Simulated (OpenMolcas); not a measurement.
# Cr⁴⁺: multiconfigurational calculation

System: Cr⁴⁺, among 6 point charges of −1.6 e at 1.85 Å, octahedron (Oh), whose field is part of the energies.
Method: state-averaged SS-CASPT2, IPEA shift 0.25, imaginary shift 0.1 hartree, closed shells 3s 3p correlated, active space 2 electrons in the shell 3d, basis ANO-RCC-VDZP, DKH2 scalar Hamiltonian, spin-orbit coupling by RASSI with atomic mean-field integrals (OpenMolcas).

**Output (extracts)**
```
--- CASPT2 ---
Orbital specifications:
      -----------------------

      Symmetry species                           1   2
                                                ag  au
      Frozen orbitals                            2   3
      Inactive orbitals                          1   3
      Active orbitals                            5   0
      Secondary orbitals                         7  13
      Deleted orbitals                           0   0
      Number of basis functions                 15  19
Type of calculation                        SS-CASPT2
      Fock operator                              state-specific
      IPEA shift                                 0.25
      Real shift                                 0.00
      Imaginary shift                            0.10
      The input orbitals will be transformed to quasi-canonical
Reference energy:       -1056.9947470102
      E2 (Non-variational):      -0.2296906057
      Shift correction:          -0.0000643712
      E2 (Variational):          -0.2297549769
      Total energy:           -1057.2245019871
      Residual norm:              0.0000001561
      Reference weight:           0.96440
      Contributions to the CASPT2 correlation energy
      Active & Virtual Only:         -0.0035285931
      One Inactive Excited:          -0.0778757959
      Two Inactive Excited:          -0.1482862167
Reference energy:       -1056.9947470102
      E2 (Non-variational):      -0.2281987740
      Shift correction:          -0.0000625733
      E2 (Variational):          -0.2282613473
      Total energy:           -1057.2230083576
      Residual norm:              0.0000001048
      Reference weight:           0.96493
      Contributions to the CASPT2 correlation energy
      Active & Virtual Only:         -0.0034143685
      One Inactive Excited:          -0.0770266223
      Two Inactive Excited:          -0.1477577832
::    CASPT2 Root  1     Total energy:  -1057.22450199
::    CASPT2 Root  2     Total energy:  -1057.22300836
::    CASPT2 Root  3     Total energy:  -1057.22295540
::    CASPT2 Root  4     Total energy:  -1057.20905857
::    CASPT2 Root  5     Total energy:  -1057.21036522
::    CASPT2 Root  6     Total energy:  -1057.20960072
::    CASPT2 Root  7     Total energy:  -1057.18912606
::    CASPT2 Root  8     Total energy:  -1057.13876122
::    CASPT2 Root  9     Total energy:  -1057.13876299
::    CASPT2 Root 10     Total energy:  -1057.13865991
--- CASPT2 ---
Orbital specifications:
      -----------------------

      Symmetry species                           1   2
                                                ag  au
      Frozen orbitals                            2   3
      Inactive orbitals                          1   3
      Active orbitals                            5   0
      Secondary orbitals                         7  13
      Deleted orbitals                           0   0
      Number of basis functions                 15  19
Type of calculation                        SS-CASPT2
      Fock operator                              state-specific
      IPEA shift                                 0.25
      Real shift                                 0.00
      Imaginary shift                            0.10
      The input orbitals will be transformed to quasi-canonical
Reference energy:       -1056.9175799472
      E2 (Non-variational):      -0.2420974485
      Shift correction:          -0.0000745199
      E2 (Variational):          -0.2421719684
      Total energy:           -1057.1597519155
      Residual norm:              0.0000001461
      Reference weight:           0.96126
      Contributions to the CASPT2 correlation energy
      Active & Virtual Only:         -0.0082297353
      One Inactive Excited:          -0.0779241923
      Two Inactive Excited:          -0.1559435209
Reference energy:       -1056.9175799472
      E2 (Non-variational):      -0.2423172225
      Shift correction:          -0.0000747600
      E2 (Variational):          -0.2423919824
      Total energy:           -1057.1599719296
      Residual norm:              0.0000001559
      Reference weight:           0.96119
      Contributions to the CASPT2 correlation energy
      Active & Virtual Only:         -0.0082509502
      One Inactive Excited:          -0.0780548527
      Two Inactive Excited:          -0.1560114196
::    CASPT2 Root  1     Total energy:  -1057.15975192
::    CASPT2 Root  2     Total energy:  -1057.15997193
::    CASPT2 Root  3     Total energy:  -1057.16031992
::    CASPT2 Root  4     Total energy:  -1057.15394332
::    CASPT2 Root  5     Total energy:  -1057.15394482
::    CASPT2 Root  6     Total energy:  -1057.11579645
::    CASPT2 Root  7     Total energy:  -1057.11575083
::    CASPT2 Root  8     Total energy:  -1057.11568049
::    CASPT2 Root  9     Total energy:  -1057.10328758
::    CASPT2 Root 10     Total energy:  -1057.10286152
::    CASPT2 Root 11     Total energy:  -1057.10342438
::    CASPT2 Root 12     Total energy:  -1057.10647966
::    CASPT2 Root 13     Total energy:  -1057.09971015
::    CASPT2 Root 14     Total energy:  -1057.09983032
::    CASPT2 Root 15     Total energy:  -1056.96915597
```

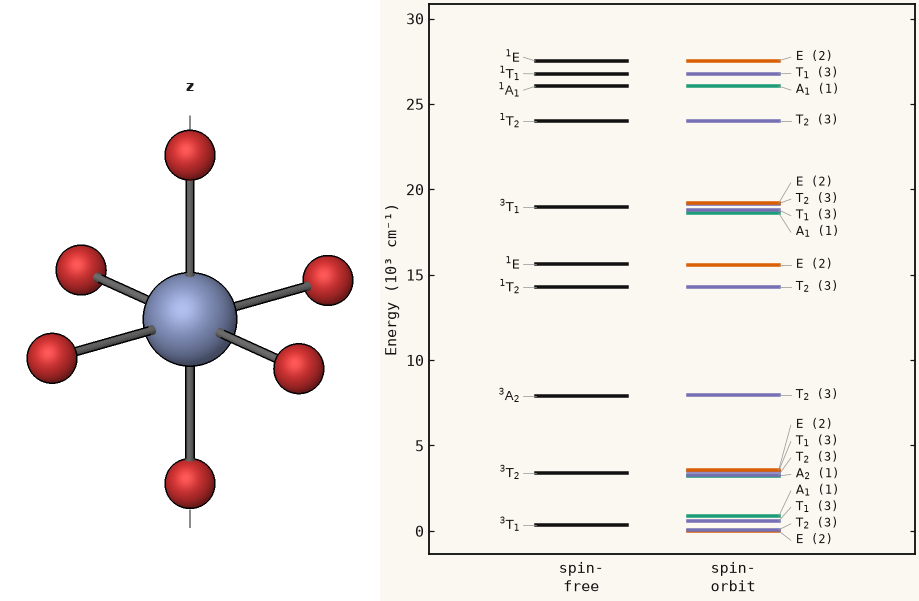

*Cr⁴⁺ (3d²) among 6 point charges of −1.6 e at 1.85 Å, arranged as: octahedron (Oh), with its levels. Labels give the representation in O, Td, D4 or D3 as the site allows (double group for half-integer spin) where it could be assigned and, in brackets, the degeneracy; spin-free states, where drawn, share the zero of the spin-orbit levels.*

The ground level is E, doubly degenerate, 100 % from states of spin multiplicity 3. Its principal g values are all close to zero. The next level lies at 64 cm⁻¹ (T₂). The lowest spin-free state is ³T₁, from the free-ion F term; of the same spin there follow at 3,030 cm⁻¹ (³T₂), 7,540 cm⁻¹ (³A₂) and 18,600 cm⁻¹ (³T₁) above it.

**The input**
```
&GATEWAY
Coord
1

Cr 0.0 0.0 0.0
Basis=ANO-RCC-VDZP
Group=XYZ
NoMove
AngMom=0.0 0.0 0.0
AMFI
XField
3 Angstrom 0
1.850000 0.000000 0.000000 -1.600000
0.000000 1.850000 0.000000 -1.600000
0.000000 0.000000 1.850000 -1.600000
&SEWARD
&RASSCF
FileOrb=start.orb
Symmetry=1
Spin=3
nActEl=2 0 0
Inactive=3 6
Ras2=5 0
CIRoot=10 10 1
SDav=10
CIMx=300
Iter=120 100
PrWF=0.3
OrbListing=Nothing
MaxOrb=0
>>> COPY $Project.JobIph JOB001
&RASSCF
FileOrb=start.orb
Symmetry=1
Spin=1
nActEl=2 0 0
Inactive=3 6
Ras2=5 0
CIRoot=15 15 1
SDav=15
CIMx=300
Iter=120 100
PrWF=0.3
OrbListing=Nothing
MaxOrb=0
>>> COPY $Project.JobIph JOB002
&RASSI
NrOfJobIphs=2 10 15
1 2 3 4 5 6 7 8 9 10
1 2 3 4 5 6 7 8 9 10 11 12 13 14 15
IphNames
JOB001
JOB002
EJob
SpinOrbit
DIPRint=1.0
SOCoupling=1000.0
Subsets=2
Property=9
'ANGMOM' 1 'ANGMOM' 2 'ANGMOM' 3 'MLTPL  1' 1 'MLTPL  1' 2 'MLTPL  1' 3
'AMFI' 1 'AMFI' 2 'AMFI' 3
SOProperty=3
'ANGMOM' 1 'ANGMOM' 2 'ANGMOM' 3
>>> COPY JOB001 $Project.JobIph
&CASPT2
Multistate=10 1 2 3 4 5 6 7 8 9 10
NoMult
Frozen=2 3
IPEA=0.25
Imaginary=0.1
MaxIter=60
WThr=0.0 0.3 0.05
PrWF=0.5
NoMix
>>> COPY JOB002 $Project.JobIph
&CASPT2
Multistate=15 1 2 3 4 5 6 7 8 9 10 11 12 13 14 15
NoMult
Frozen=2 3
IPEA=0.25
Imaginary=0.1
MaxIter=60
WThr=0.0 0.3 0.05
PrWF=0.5
NoMix
```

The file start.orb holds starting orbitals from an earlier step. A driver script formed the levels outside the program, from RASSI's spin-orbit matrix and the CASPT2 energies (for multi-state variants, the effective Hamiltonian), averaged over the components of each term or state. The log and the time are those of the CASPT2 step.

Launched with:
```bash
OMP_NUM_THREADS=1 MOLCAS_MEM=1689 MOLCAS_PROJECT=a pymolcas a.inp > a.log  # once for each step of the input, in one work folder
```

**Results in brief**

- outcome: converged; degenerate states are split by up to 339 cm⁻¹
- energy of the lowest spin-free term: −1057.22349 hartree
- energy of the lowest spin-orbit level: −1057.22511 hartree
- CASPT2 correlation energy: −0.2287 hartree
- largest spread among components of a term: 339.4 cm⁻¹
- lowest reference weight: 0.955
- hardware: 1 CPU thread, shared host
- wall time: 1.7 s

**Remarks**

The components of ³T1, which symmetry makes degenerate, are split by 339 cm⁻¹ in CASPT2, and those of 3 more by over 50 cm⁻¹. This is an artefact; the levels of such states rest on averages and are uncertain by about as much. To bear in mind: point charges lack covalency, field too small at true ligand charges.
